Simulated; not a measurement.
**Single-point calculation of MnPt₂**

The run: single-point calculation of MnPt₂ (3 atoms in the cell). Method and program: DFT PBEsol, scalar-relativistic, plane waves, PAW, spin-polarised.

The structure derives from a Materials Project entry. Figures and captions count atoms from 1; the log counts them from 0 in places.

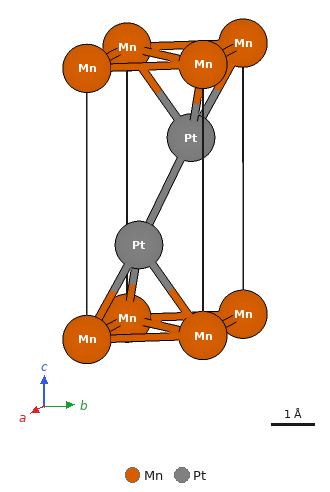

**Figure 1.** The structure as given in the input (ball-and-stick view of the cell of the calculation, seen slightly off an axis).

**Input**
```yaml
crystal:
  lattice:
    - [2.7803213569, 0.0, 0.0]
    - [-1.3901606785, 2.4078289258, 0.0]
    - [0.0, 0.0, 6.5188078257]
  atoms:
    - { symbol: Mn, position: [0.0, 0.0, 0.0], spin: 3.81 }
    - { symbol: Pt, position: [0.3333333333, 0.6666666667, 0.6824743385], spin: 0.26 }
    - { symbol: Pt, position: [0.6666666667, 0.3333333333, 0.3175256615], spin: 0.26 }
basis:
  ecutwfc: 420
kpoints:
  mp_grid: { grid: [24, 24, 8] }
hamiltonian:
  xc: pbesol
scf:
  occupations: { method: gaussian, width: 0.15 }
output:
  forces: true
  stress: true
  eigenvalues: true
  populations: true
  write_density: true
  write_potential: true
  elf: true
  volumetric_format: npy
magnetization:
  spin_polarized: true
```

Command:
```bash
dft run input.yaml --threads 1 --pin off --max-ram 2560MiB --backend cpu --events-out ev --progress --plain --runs-dir out
```

**Log**
```
Engine: dft, aarch64-unknown-linux-gnu
Pseudopotentials: kind: paw
Pseudopotential: Mn, paw, valence charge 15, recommended cutoff 420 eV (normal), Mn.paw
Pseudopotential: Pt, paw, valence charge 18, recommended cutoff 420 eV (normal), Pt.paw
Functional definition: PBEsol
  exchange = pbesol_x
  correlation = pbesol_c
Crystal: 3 atoms, lattice volume = 43.640 Å³
Basis set: ecut = 420 eV, 861 PW (Γ), exchange–correlation on 40×40×90 points (8 copies of the dense FFT grid, shifted against one another)
Bands: 34, of which v1, the nominal top of the filled ones, is band 26 counted from 1 (25 counted from 0)
Symmetry: 12 space group operations
Space group: P-3m1 (ITA 164), of the structure as read, at distance tolerance 3.5e-5 Å
Magnetic group: BNS 164.85 (UNI 1315), of the structure as read, at distance tolerance 3.5e-5 Å
k-points: 449 of 4608
Non-local potential: Mn, projectors of the file, l = 0: 3, l = 1: 2, l = 2: 3, l = 3: 1
Non-local potential: Pt, projectors of the file, l = 0: 3, l = 1: 2, l = 2: 2, l = 3: 1
PAW form: soft (Blöchl's): semilocal exchange-correlation on the pseudo side does not see the compensation charge
PAW frozen core: Mn, regenerated for the run's functional, and the local potential with it (the file was generated under x = pbe(κ = 0.804, μ = 0.2195149727645171), c = pbe(β = 0.06672455060314922))
PAW frozen core: Pt, regenerated for the run's functional, and the local potential with it (the file was generated under x = pbe(κ = 0.804, μ = 0.2195149727645171), c = pbe(β = 0.06672455060314922))
PAW one-centre angular grid: Mn, 590 points (default); XC on 64 Gauss nodes
PAW one-centre angular grid: Pt, 590 points (default); XC on 64 Gauss nodes
Initial density: superposition of atomic densities (chi_scale 0.1, normalization cell, long waves kept (reshape's long-wave potential 0.21 eV rms))
Starting moments: Σ|m| = 4.33 μB on 3 of 3 sites
Initial wavefunctions: pseudopotential atomic-orbital guess
Functional: x = pbesol(κ = 0.804, μ = 0.12345679012345678), c = pbesol(β = 0.046)
SCF iter   1: F=—  HF=-28638.824745 eV  |F-HF|=—  |Δ(HF+E_count)|=         —  Δρ=1.14e-1 (↑8.20e-2 ↓1.14e-1)  dr2=4.95e1  dr2_m=4.44e-1  M=3.105 μB ∫|m|=3.155 μB  β_m=0.30  ethr=3.10e-3  ⟨swp⟩=5.2  Hψ=104781  notcnv=0  defer=3
Mixer restart at iter 1: flushing history
preconditioner: auto → Kerker (q_TF=auto, 2.800 Å⁻¹)  [metal: Δε(μ)=0.001 eV  Ē_g=9.248 eV  σ=0.150 eV  W_gap=0.00  n_scr=22 (ndim 8)  ℏωp=29.2 eV  f_vac=0.000  D(μ)=3.49/eV (n_scr^D=36)]
spin=Collinear: Kerker preconditioning applied to the charge; magnetization (m = ρ↑ − ρ↓) channel mixes plain (no charge-response kernel on spin).
SCF iter   2: F=—  HF=-28639.186965 eV  |F-HF|=—  |Δ(HF+E_count)|=   3.62e-1  Δρ=7.89e-2 (↑5.57e-2 ↓7.89e-2)  dr2=2.83e1  dr2_m=3.72e-1  M=3.048 μB ∫|m|=3.109 μB  β_m=0.60  ethr=3.10e-3  ⟨swp⟩=2.7  Hψ=55787  notcnv=0  defer=2180
SCF iter   3: F=—  HF=-28636.703777 eV  |F-HF|=—  |Δ(HF+E_count)|=    2.48e0  Δρ=3.68e-2 (↑3.68e-2 ↓1.58e-2)  dr2=3.38e0  dr2_m=1.54e-1  M=3.437 μB ∫|m|=3.514 μB  β_m=0.58  ethr=3.10e-3  ⟨swp⟩=3.1  Hψ=65006  notcnv=0  defer=2111
SCF iter   4: F=—  HF=-28636.118905 eV  |F-HF|=—  |Δ(HF+E_count)|=   5.85e-1  Δρ=2.39e-2 (↑1.89e-2 ↓2.39e-2)  dr2=6.33e-1  dr2_m=1.34e-2  M=3.401 μB ∫|m|=3.480 μB  β_m=0.74  ethr=3.10e-3  ⟨swp⟩=2.2  Hψ=42968  notcnv=0  defer=2049
SCF iter   5: F=—  HF=-28636.689610 eV  |F-HF|=—  |Δ(HF+E_count)|=   5.71e-1  Δρ=2.36e-2 (↑1.40e-2 ↓2.36e-2)  dr2=1.18e-1  dr2_m=1.25e-1  M=3.803 μB ∫|m|=3.871 μB  β_m=0.87  ethr=1.24e-3  ⟨swp⟩=2.5  Hψ=52971  notcnv=0  defer=2059
SCF iter   6: F=—  HF=-28636.850826 eV  |F-HF|=—  |Δ(HF+E_count)|=   1.61e-1  Δρ=2.85e-2 (↑2.85e-2 ↓5.40e-3)  dr2=4.17e-1  dr2_m=6.74e-2  M=4.169 μB ∫|m|=4.237 μB  β_m=0.93  ethr=2.32e-4  ⟨swp⟩=2.3  Hψ=59709  notcnv=0  defer=2099
SCF iter   7: F=—  HF=-28636.778689 eV  |F-HF|=—  |Δ(HF+E_count)|=   7.21e-2  Δρ=8.53e-3 (↑8.53e-3 ↓1.64e-3)  dr2=2.53e-2  dr2_m=8.88e-3  M=4.105 μB ∫|m|=4.176 μB  β_m=0.97  ethr=2.32e-4  ⟨swp⟩=2.0  Hψ=56082  notcnv=0  defer=2200
SCF iter   8: F=—  HF=-28636.774204 eV  |F-HF|=—  |Δ(HF+E_count)|=   4.49e-3  Δρ=1.45e-3 (↑1.45e-3 ↓6.77e-4)  dr2=3.78e-4  dr2_m=4.17e-4  M=4.081 μB ∫|m|=4.154 μB  β_m=0.98  ethr=4.96e-5  ⟨swp⟩=2.0  Hψ=38220  notcnv=0  defer=2190
SCF iter   9: F=—  HF=-28636.774082 eV  |F-HF|=—  |Δ(HF+E_count)|=   1.22e-4  Δρ=1.52e-4 (↑1.52e-4 ↓9.81e-5)  dr2=3.70e-5  dr2_m=9.28e-7  M=4.080 μB ∫|m|=4.153 μB  β_m=0.99  ethr=7.40e-7  ⟨swp⟩=2.1  Hψ=46425  notcnv=0  defer=2188
SCF iter  10: F=—  HF=-28636.774079 eV  |F-HF|=—  |Δ(HF+E_count)|=   3.44e-6  Δρ=5.63e-5 (↑4.43e-5 ↓5.63e-5)  dr2=4.47e-7  dr2_m=9.54e-7  M=4.080 μB ∫|m|=4.153 μB  β_m=1.00  ethr=7.25e-8  ⟨swp⟩=1.7  Hψ=32502  notcnv=0  defer=2188
SCF iter  11: F=—  HF=-28636.774079 eV  |F-HF|=—  |Δ(HF+E_count)|=   8.22e-8  Δρ=1.11e-5 (↑1.11e-5 ↓9.56e-6)  dr2=2.29e-7  dr2_m=1.27e-9  M=4.080 μB ∫|m|=4.153 μB  β_m=1.00  ethr=8.76e-10  ⟨swp⟩=2.3  Hψ=44090  notcnv=0  defer=2188
SCF iter  12: F=—  HF=-28636.774079 eV  |F-HF|=—  |Δ(HF+E_count)|=   2.03e-8  Δρ=1.74e-6 (↑1.24e-6 ↓1.74e-6)  dr2=1.43e-9  dr2_m=7.01e-10  M=4.080 μB ∫|m|=4.153 μB  β_m=1.00  ethr=4.49e-10  ⟨swp⟩=1.7  Hψ=34070  notcnv=0  defer=2188
SCF iter  13: F=-28636.774079 eV  HF=-28636.774079 eV  |F-HF|=2.69e-10  |Δ(HF+E_count)|=  4.58e-10  Δρ=5.78e-7 (↑4.36e-7 ↓5.78e-7)  dr2=3.64e-10  dr2_m=7.00e-11  M=4.080 μB ∫|m|=4.153 μB  ethr=2.81e-12  ⟨swp⟩=10.5  Hψ=186782  notcnv=0
SCF 1 converged in 13 iterations: F = -28636.774079 eV  dr2 = 3.64e-10
  greatest PAW one-centre occupation: 1.002 electrons in one spin orbital (limit 2), on the Mn atom at site 0 (counted from 0), in its partial waves of l = 1
```

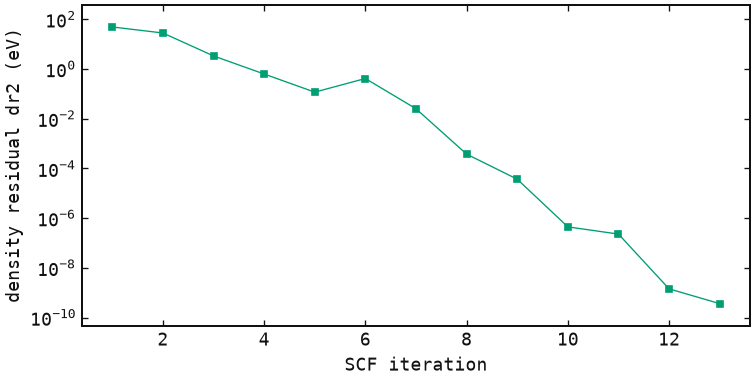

**Figure 2.** Convergence of the self-consistent field: density residual dr2 against the SCF iteration. The residual comes down, with one marked jump up, by a factor of about 4, at step 6.

```
SCF converged after 13 iterations
Magnetization: 4.0800 μB (27.5400 up, 23.4600 down)
Absolute magnetization: 4.1537 μB (∫|ρ↑−ρ↓|, with the PAW one-centre terms)
Spin contamination: 0.1252 ħ² per cell (⟨S²⟩ above its minimum at these occupations)
Per-site moments (μB) at R_I (Å): [(3.448831559982569, 1.08049557856364), (0.23157665550504877, 1.08049557856364), (0.23157665550504872, 1.08049557856364)]
Free energy (F): -28636.774079 eV
Harris-Foulkes:  -28636.774079 eV  (|F-HF|=2.69e-10)
Internal energy: -28636.733236 eV  (E = F + TS)
E sigma→0 (E₀):  -28636.753658 eV
Entropy (-TS):   -0.040842 eV (-13.614 meV/atom)
Fermi energy:    21.064656 eV
--- Per-component energies (eV) ---
  E_band       = -488.053020
  E_kinetic    = 1579.709681
  E_local      = -4771.376075  (includes V_loc(G=0)·N_el)
  E_nonlocal   = 653.275371
  E_hartree    = 1842.035795
  E_xc         = -633.658648
  E_vxc        = -750.035908  (∫ρ·V_xc dr)
  E_paw        = -19905.701639  (= ΣΔE_a)
  E_vpaw       = -883.698396  (= ΣTr[D̂ρ^β])
  E_aug_tail   = 0.000376  (compensation charges beyond the density's cutoff)
  E_ewald      = -7401.761710
  E_core_change = 0.743613  (= ΣΔE_core)
  E_smearing   = -0.040842  (= −TS)
  E_closure    = 0.000000  (closes the sum)
  Σ components = -28636.774079   (vs F -28636.774079, Δ=0.00e0)
--- Forces (eV/Å), atoms counted from 1 ---
  atom   1  Mn    -0.00000000     0.00000000     0.00000000
  atom   2  Pt     0.00000000     0.00000000    -0.01119241
  atom   3  Pt     0.00000000    -0.00000000     0.01119241
  max |Σ_I F_I| component: 9.25e-18 eV/Å
--- Stress (GPa, compression-positive) ---
       -0.314093       0.000000       0.000000
        0.000000      -0.314093       0.000000
        0.000000       0.000000       0.383262
  P = ⅓ Tr σ = -0.0816 GPa (-0.816 kbar)
--- Band table (eV; the first three rows and the last of 898) ---
  k-point 0 ↑: bands = ["-77.5748", "-77.5648", "-59.4628", "-31.8573", "-31.6996", "-31.6056", "-31.6056", "-31.5845", "-31.5845", "-28.3332", "-28.2356", "-28.2356", "11.1647", "13.4081", "14.8473", "17.2365", "17.2365", "17.3817", "17.3817", "17.4922", "18.1180", "18.1620", "18.1620", "18.8131", "19.5679", "19.5679", "19.9825", "19.9825", "20.3706", "20.3706", "31.1540", "32.1129", "36.0869", "36.1212"]
  k-point 1 ↑: bands = ["-77.5748", "-77.5648", "-59.4628", "-31.8588", "-31.6980", "-31.6057", "-31.6057", "-31.5844", "-31.5844", "-28.3333", "-28.2356", "-28.2356", "11.2295", "13.3266", "14.7935", "17.1692", "17.2347", "17.2347", "17.3913", "17.3913", "18.1871", "18.1871", "18.3831", "19.0685", "19.5510", "19.5510", "19.7967", "19.7967", "20.5460", "20.5460", "30.0770", "33.1606", "35.9256", "36.2519"]
  k-point 2 ↑: bands = ["-77.5748", "-77.5649", "-59.4628", "-31.8623", "-31.6942", "-31.6058", "-31.6058", "-31.5843", "-31.5843", "-28.3336", "-28.2356", "-28.2356", "11.4166", "13.0853", "14.6732", "16.8601", "17.2217", "17.2217", "17.4291", "17.4291", "18.2457", "18.2457", "18.4567", "19.4873", "19.4873", "19.5516", "19.5516", "19.8213", "20.7852", "20.7852", "28.7397", "34.4238", "35.7077", "36.4829"]
  k-point 448 ↓: bands = ["-77.4054", "-77.4054", "-55.6780", "-31.7022", "-31.6923", "-31.6923", "-31.6562", "-31.5357", "-31.5357", "-24.6762", "-24.6617", "-24.6617", "16.0737", "16.1116", "16.1116", "16.6088", "16.8797", "16.8797", "17.0462", "18.5437", "18.5437", "18.8673", "21.8811", "21.8811", "22.2501", "22.2501", "23.5321", "26.7508", "26.7508", "26.9419", "26.9419", "27.2333", "28.8014", "33.3510"]
--- Löwdin populations: 3 sites ---
  site symbol       q [e]    m [muB]
     0     Mn     14.5451     3.6585
     1     Pt     17.9807     0.2133
     2     Pt     17.9807     0.2133
  spilling = 0.009678 (of n_electrons = 51.000000)
```

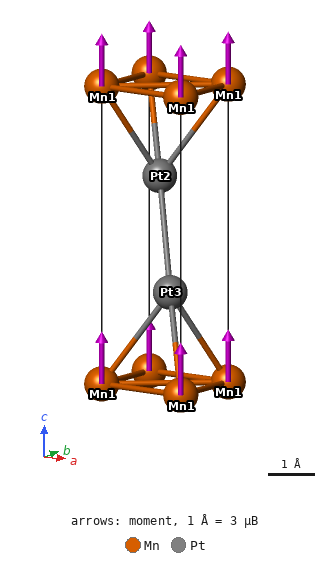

**Figure 3.** Magnetic moments of the sites as pink arrows (ball-and-stick view of the cell of the calculation, seen slightly off an axis; atoms are numbered from 1 in the order of the input); small moments hardly show. The run is collinear, so the axis drawn is arbitrary. Site moments: Mn1 (3.45 μB); Pt2, Pt3 (0.23 μB). They are counted near the atoms and needn't add up to the moment of the cell.

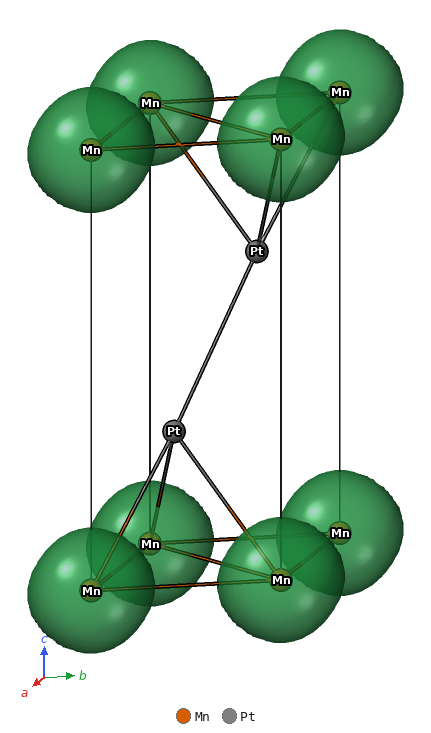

**Figure 4.** Isosurface of the spin density at +0.2 e/Å³ (green), seen slightly off an axis. Sticks mark near contacts. The outline is the cell set on symmetry axes. The cell of the calculation (3 atoms) carries 4.1 μB net. The fields are those of the smooth PAW valence density.

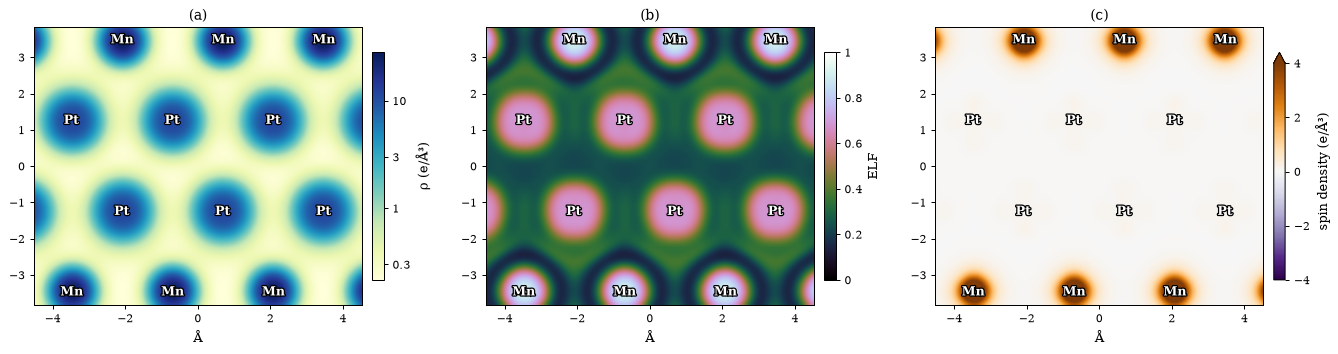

**Figure 5.** (a) valence electron density; (b) ELF; (c) magnetisation density (up minus down) on the (101) plane of the conventional cell. Atoms in the plane: Mn and Pt. Mn–Pt (2.62 Å): ρ at the midpoint is about 0.4 e/Å³; the ELF is about 0.35 at the midpoint (no localised pair between them). Pt–Pt (2.78 Å): the density is about 0.38 e/Å³ at the midpoint; the ELF is about 0.30 at the midpoint; no shared electron pair. Mn–Mn (2.78 Å): ρ is about 0.22 e/Å³ halfway; the ELF is about 0.25 at the midpoint; no shared electron pair. Pt–Pt (2.87 Å): the density is about 0.31 e/Å³ at the midpoint; the ELF is about 0.25 at the midpoint (no localised pair between them). Away from the nuclei the density in this plane falls to 0.22 e/Å³ at its lowest. The strong features right at Mn and Pt lie inside the PAW spheres (semicore, d or f shells) and say nothing about bonding. The cell of the calculation (3 atoms) carries 4.1 μB net.

**Results in brief**

| quantity | value |
| --- | --- |
| outcome | converged |
| space group (tolerance 0.01 Å) | P-3m1 (164) |
| electrons treated | 51 |
| free energy | −28636.7741 eV |
| Fermi energy | 21.065 eV |
| gap on the k-point mesh | none (metallic) |
| net moment of the cell | 4.08 μB |
| integrated absolute moment | 4.15 μB |
| pressure | −0.08 GPa |
| largest force (length of the vector) | 0.011 eV/Å |
| hardware | 1 thread of Arm Neoverse V2, 24 GiB of memory available, shared host |
| wall time | 1.9 min |
| peak memory | 1.1 GiB |

**Remarks**

Spin–orbit coupling is left out, which matters for Pt.
